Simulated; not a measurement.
# CdMoO₄ seen along its three axes

CdMoO₄, tetragonal, space group I4₁/a (No. 88), with a = 5.091 Å and c = 10.855 Å. This is the relaxed structure, by LDA.

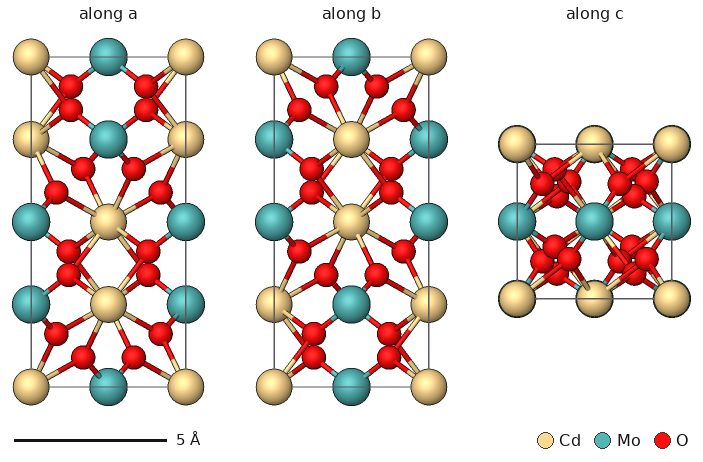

Down c the outline of the cell is a square, 5.09 Å on a side. The other two views show the cell's height c = 10.85 Å.

Atoms that lie behind one another merge in such a view: the 39 balls drawn show at 31 places down a, 31 places down b and 25 places down c.

The run (cell relaxation, LDA, CdMoO4, 12 atoms, k-mesh 6×6×6, cutoff 1387.8 eV) took 5.2 min on 4 threads of Arm Neoverse V1, shared host.
